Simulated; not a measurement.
# Charge state 0 of V_Zn-H2 in ZnO (P6_3mc), part 2 of 2

Aim: the structure, spin and electronic states of V_Zn-H2 in ZnO (P6_3mc) with charge 0. The model is a cell of 96 host atoms with 1 Zn taken out and 2 H put in.

Plane-wave PAW DFT, PBE; relaxation and single points of a defect supercell.

So far. Step 2 (Relaxing the atoms, PBE): Neighbours of the added atoms: H96: O12 0.98, H97 2.00, Zn30 2.45 Å; H97: O57 0.98, H96 2.00, Zn52 2.45 Å.

## (3) Single point

Level of this step: plane-wave PAW DFT, PBE; single point of a neutral defect supercell on the structure relaxed with PBE.

This run also reports how far each state near the gap is spread, and the spin density at the nuclei.

Input file q0_M2.point/input.yaml:

```yaml
crystal:
  checkpoint: "../q0_M2.relax_smeared.run"
  host: checkpoint
basis:
  ecutwfc: 420
  xc_grid: 2
hamiltonian:
  xc: pbe
kpoints:
  mp_grid: { grid: [1, 1, 1] }
magnetization:
  spin_polarized: true
  initial_magnetization: 2
  spin_locking: { lock_magnetization: hard }
scf:
  occupations: { method: fermi_dirac, width: 0.01 }
  max_iter: 80
output:
  forces: true
  eigenvalues: true
  charged_corrections:
    epsilon: [5.21, 5.21, 5.27]
    static_epsilon: [10.55, 10.55, 11.59]
    defect_position: [0.5, 0.333333, 0.499225]
  eigenstates: { localisation: true }
  populations: true
  efg: {}
  band_densities: [{ bands: [v1, v1] }, { bands: [c1, c1] }]
  write_density: true
  write_potential: true
  volumetric_format: npy
checkpoint:
  read: "../q0_M2.relax_smeared.run"
  write: "../q0_M2.point.run"
  compress: false
  write_wavefunctions: false
  write_every: 100000
```

Run with:

```sh
> dft run input.yaml --threads 4 --pin off --max-ram 14131MiB --backend cpu --events-out ev --progress --plain --runs-dir out
```

Numbers of over 12 decimals in the logs are rounded to 6 here.

The log of the run:

```text
[...]
crystal.checkpoint: the structure is that of <dir>, a `relax` run, at its step 6: its result, under pbe at a charge of 0 e; 97 atoms read, 0 with a starting moment; crystal.structure_sha256 for this input is
[...]
Crystal: 97 atoms, lattice volume = 1183.109 Å³
Basis set: ecut = 420 eV, 23045 PW (Γ), exchange–correlation on 160×160×144 points (8 copies of the dense FFT grid, shifted against one another)
Bands: 525, of which v1, the nominal top of the filled ones, is band 427 counted from 1 (426 counted from 0)
Symmetry: 1 space group operations
[...]
k-points: 1
[...]
Stability of the state it starts from, as read at its close in the collinear treatment: not read negative (Ritz values of 1 − χ₀K, real part plus size of imaginary part, from 1.1 to 1.4, by its mixing steps under no symmetry); [...]
Starting moments: Σ|m| = 2 μB on 97 of 97 sites; this step starts from the density that it was given
[...]
SCF iter   1: F=—  HF=-183279.236490 eV  |F-HF|=—  |Δ(HF+E_count)|=         —  Δρ=5.75e-7 (↑5.56e-7 ↓5.75e-7)  dr2=6.62e-8  dr2_m=2.29e-11  M=2.000 μB ∫|m|=2.005 μB  β_m=0.30  ethr=2.45e-11  ⟨swp⟩=3.0  Hψ=2604  notcnv=0
[...]
spin=Collinear: Kerker preconditioning applied to the charge; magnetization (m = ρ↑ − ρ↓) channel mixes plain (no charge-response kernel on spin).
SCF iter   2: F=-183279.236490 eV  HF=-183279.236490 eV  |F-HF|=4.17e-8  |Δ(HF+E_count)|=   3.78e-9  Δρ=3.58e-7 (↑3.53e-7 ↓3.58e-7)  dr2=5.18e-8  dr2_m=2.76e-11  M=2.000 μB ∫|m|=2.005 μB  ethr=7.75e-12  ⟨swp⟩=8.0  Hψ=6669  notcnv=0
SCF 1 converged in 2 iterations: F = -183279.236490 eV  dr2 = 5.18e-8
[...]
SCF converged after 2 iterations
[...]
Magnetization: 2.0000 μB (428.0000 up, 426.0000 down)
Absolute magnetization: 2.0058 μB (∫|ρ↑−ρ↓|, with the PAW one-centre terms)
[...]
Per-site moments (μB) at R_I (Å): [(0.00639363, 0.822985), (0.00598092, 0.821699), (0.00550871, 0.812652), [... 94 left out ...]
Free energy (F): -183279.236490 eV
[...]
Internal energy: -183279.223037 eV  (E = F + TS)
E sigma→0 (E₀):  -183279.229764 eV
Entropy (-TS):   -0.013452 eV (-0.139 meV/atom)
Fermi energy:    6.951391 (↑ 8.614712, ↓ 6.573662) eV
[...]
--- Forces (eV/Å), atoms counted from 1 ---
  atom   1  Zn    -0.00042148    -0.00030041    -0.00020195
  atom   2  Zn     0.00015030    -0.00081301     0.00001805
  [... 9 atoms left out ...]
  atom  12  O      0.00078911     0.00108043    -0.00044295
  [... 44 atoms left out ...]
  atom  57  O     -0.00075989     0.00163119    -0.00067832
  [... 8 atoms left out ...]
  atom  66  O     -0.00038594     0.00002073    -0.00058562
  [... 6 atoms left out ...]
  atom  73  Zn     0.00014698     0.00141048    -0.00040572
  [... 2 atoms left out ...]
  atom  76  Zn    -0.00015051     0.00126387    -0.00027242
  atom  77  Zn     0.00058794     0.00104267    -0.00023645
  [... 4 atoms left out ...]
  atom  82  O     -0.00039826     0.00093566    -0.00194092
  [... 2 atoms left out ...]
  atom  85  Zn     0.00035216     0.00092188     0.00055359
  [... 10 atoms left out ...]
  atom  96  H      0.00083543    -0.00255188     0.00079987
  atom  97  H      0.00001665    -0.00276180     0.00224082
  max |Σ_I F_I| component: 8.90e-5 eV/Å
--- PAW observables at the nuclei: V_zz in 10²¹ V/m², potentials from the cell's mean, atoms counted from 1 ---
  [... 22 lines on atoms farther from the defect left out ...]
  atom  12  O  V_zz =    +9.344708   η = 0.0212   by run symmetry: allowed
            electrostatic potential = -622.155469 V   contact ρ = 2156.278933 e/Å³   contact ρ_s (e/Å³): all electrons +0.377397, valence +0.372748
  [... 88 lines on atoms farther from the defect left out ...]
  atom  57  O  V_zz =    +9.345000   η = 0.0207   by run symmetry: allowed
[...]
atom  66  O  V_zz =    -4.691326   η = 0.0336   by run symmetry: allowed
[...]
atom  73  Zn V_zz =    -2.793874   η = 0.1611   by run symmetry: allowed
[...]
atom  76  Zn V_zz =    -3.111074   η = 0.1386   by run symmetry: allowed
[...]
atom  77  Zn V_zz =    -3.109685   η = 0.1385   by run symmetry: allowed
[...]
atom  82  O  V_zz =    -3.439719   η = 0.1392   by run symmetry: allowed
[...]
atom  85  Zn V_zz =    -3.336536   η = 0.4167   by run symmetry: allowed
[...]
atom  96  H  V_zz =    +3.769461   η = 0.0338   by run symmetry: allowed
[...]
atom  97  H  V_zz =    +3.770255   η = 0.0338   by run symmetry: allowed
[...]
--- Band table (eV) ---
[...]
--- Löwdin populations: 97 sites ---
  site symbol       q [e]    m [muB]
     0     Zn     10.5871     0.0185
     1     Zn     10.5872     0.0184
  [... 9 atoms left out ...]
    11      O      6.9885     0.0076
  [... 44 atoms left out ...]
    56      O      6.9885     0.0076
  [... 8 atoms left out ...]
    65      O      7.2094     0.0561
  [... 6 atoms left out ...]
    72     Zn     10.5824     0.0206
  [... 2 atoms left out ...]
    75     Zn     10.5826     0.0200
    76     Zn     10.5825     0.0200
  [... 4 atoms left out ...]
    81      O      7.2065     0.0654
  [... 2 atoms left out ...]
    84     Zn     10.5813     0.0212
  [... 10 atoms left out ...]
    95      H      0.6254     0.0042
    96      H      0.6254     0.0042
  spilling = 0.009516 (of n_electrons = 854.000000)
--- Band densities, each state counted as filled ---
  window                                       electrons  max residual (eV)  cut levels
  bands: [v1, v1]                    1.000000 + 1.000000             7.2e-9           0
  bands: [c1, c1]                    1.000000 + 1.000000             7.3e-6           0
```

It took 49 s on 4 threads of Arm Neoverse V2, shared host; peak memory 3 GiB.

From eigenstates.tsv, first k-point; energies on the run's zero. The participation number counts the atoms that a state is spread over, of 97; bands count from 0.

```csv
spin,band,energy (eV),occupation,participation,largest share on,share
down,421,6.237,1.00,40.6,O66,0.10
down,422,6.237,1.00,40.1,O66,0.07
down,423,6.279,1.00,19.4,O82,0.20
down,424,6.506,1.00,55.6,O66,0.06
down,425,6.569,0.61,74.2,O66,0.03
down,426,6.578,0.39,60.2,O82,0.06
down,427,7.368,0.00,95.3,Zn2,0.01
down,428,9.941,0.00,80.9,Zn3,0.02
down,429,9.978,0.00,81.4,Zn63,0.02
down,430,10.280,0.00,59.9,Zn14,0.04
down,431,10.288,0.00,62.1,Zn1,0.03
up,422,6.205,1.00,40.4,O66,0.06
up,423,6.226,1.00,31.6,O82,0.13
up,424,6.483,1.00,58.2,O66,0.05
up,425,6.531,1.00,71.1,O82,0.04
up,426,6.536,1.00,75.3,O66,0.02
up,427,7.325,1.00,95.3,Zn2,0.01
up,428,9.905,0.00,80.9,Zn3,0.02
up,429,9.942,0.00,81.4,Zn63,0.02
up,430,10.238,0.00,59.9,Zn14,0.04
up,431,10.245,0.00,62.7,Zn1,0.03
up,432,10.271,0.00,63.2,Zn30,0.03
```

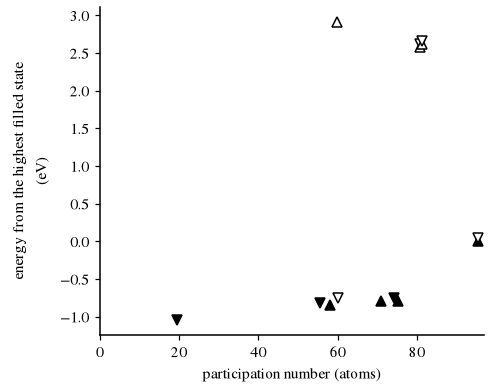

States next to the filling edge at the first k-point: energy against spread. Filled marks are occupied, open marks empty; triangles up and down are the spins.

Löwdin populations of the atoms near the centre, and their excess over far atoms of the same element, which can also hold differences between inequivalent host sites (the log counts sites from 0):

```csv
atom,distance from the centre (Å),electrons,excess
H96,1.10,0.625,-
H97,1.10,0.625,-
O82,2.00,7.207,-0.036
O66,2.00,7.209,-0.033
O12,2.05,6.988,-0.254
O57,2.06,6.988,-0.254
Zn85,3.14,10.581,-0.006
Zn76,3.21,10.583,-0.005
```

The largest moments in the atoms' spheres: O82 0.05, O66 0.04, O92 0.02, O91 0.02, O94 0.02, O24 0.02 μB.

Isotropic hyperfine couplings from the contact spin densities (Fermi contact term with core polarisation, no dipolar part), the largest:

```csv
atom,isotope,distance from the centre (Å),contact spin density (e/Å³),A (MHz)
O23,17O,6.02,0.440,-19.7
O11,17O,3.83,0.438,-19.7
O19,17O,6.03,0.437,-19.6
O90,17O,6.02,0.437,-19.6
O67,17O,3.86,0.436,-19.6
O45,17O,3.86,0.436,-19.6
O56,17O,7.33,0.436,-19.6
O32,17O,7.33,0.436,-19.6
O22,17O,6.85,0.435,-19.5
O48,17O,6.85,0.435,-19.5
```

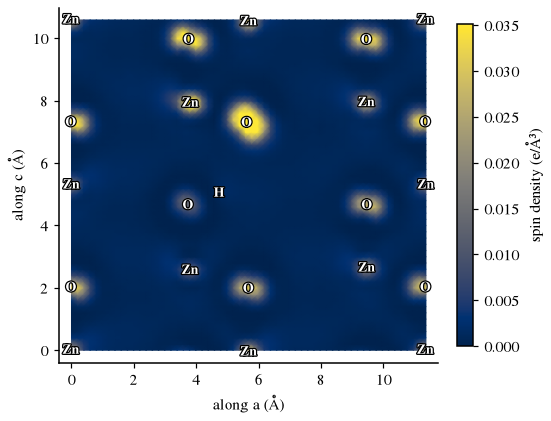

Spin density in the ac plane at fractional y = 0.333, through the centre, with atoms of Zn and O and H within 0.45 Å of it.

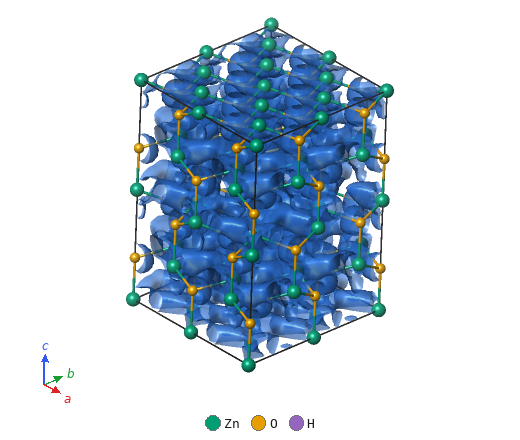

Surface of spin density = 0.0012 e/Å³, which holds about 70 % of the integral of its size.

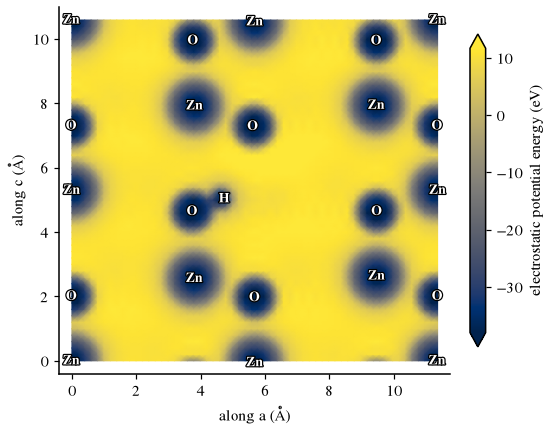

Electrostatic potential energy in the ac plane at fractional y = 0.333, through the centre, with atoms of Zn and O and H within 0.45 Å of it. With pseudopotentials it is smooth inside the atoms' cores, unlike the true potential.

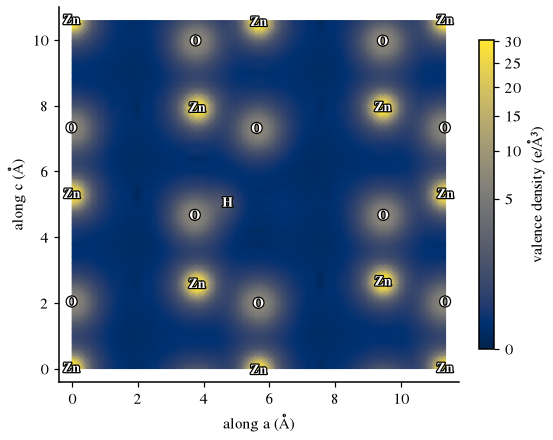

Valence density in the ac plane at fractional y = 0.333, through the centre, with atoms of Zn and O and H within 0.45 Å of it. It is the smooth field of the valence electrons, not physical close to the nuclei. The colour scale is stretched toward low values.

From the caveats of place-levels on the PBE run of this state at the zone centre alone, each cut to its opening words:

- charge 0 (2 μB): its only k-point is the zone centre, where a defect's energies can be off by tenths of an eV or more
- charge 0 (2 μB): its displacements don't fall off away from the defect: farther atoms stand 0.013 Å off the host's places
- charge 0 (2 μB): its moments are held at its close (magnetization.spin_locking), by a field of 0.375 eV a Bohr magneton, and its energy and levels are of the state that this [...]

## (4) Results

| Quantity | Value |
| --- | --- |
| charge | 0 |
| total moment | 2.00 μB, locked in the input |
| energy over the lowest state of this charge, uncorrected | 0.74 eV |
| energy gained in the first finished relaxation of this state as set up | 1.78 eV, from the start as set up |
| largest displacement from the places given at the start | 0.22 Å |
| atoms nearest to the centre | H 1.10, H 1.10, O 2.00, O 2.00, O 2.05, O 2.06 Å |
| states at the filling edge | filled in part |
| largest moment in an atom's sphere | 0.05 μB on O82 |

At charge 0 the cell relaxes by 1.78 eV from its start (a figure that depends in part on that start) in its first finished relaxation; after the last one (PBE) atoms stand up to 0.22 Å from the places given at the start. place-levels (PBE) holds charge 0 at 0 μB (lowest) and 2 μB (0.74 eV over the lowest). Another run of this charge, with another spin or start, lies 0.74 eV lower under PBE at the zone centre alone, so this is not the ground state. The energy fell by 1.780 eV from the randomly displaced start; against the sites as typed, H96 ends farthest off, by 0.22 Å, once the mean shift is taken out. Under PBE at the zone centre alone, some levels at the filling edge are filled in part, under a smearing of 0.01 eV. Under PBE the spin or a carrier reads as spread out; as far as it is, those hyperfine couplings shrink as the cell grows and aren't those of a centre alone. Keep in mind: sampling at the zone centre alone can move energies of charged and open-shell states by tenths of an eV or more in cells of this size; PBE makes the gap too small and tends to spread out bound carriers.

[Logs are printed without paths, hosts, clocks, repeated set-up lines and the standing remarks that a program may print on its own settings, such as how far it seeks lower states.]

[Hosts, paths, dates, database ids (printed as entryN), source tags and the programs' standing remarks are cut or masked in the printed files.]

[A defect's name tells the site on which it was built; relaxed atoms can leave that site.]

[For some hosts the program warned that the k-mesh of the response run may be too coarse for force constants and the static dielectric constant; such warnings are not shown here.]
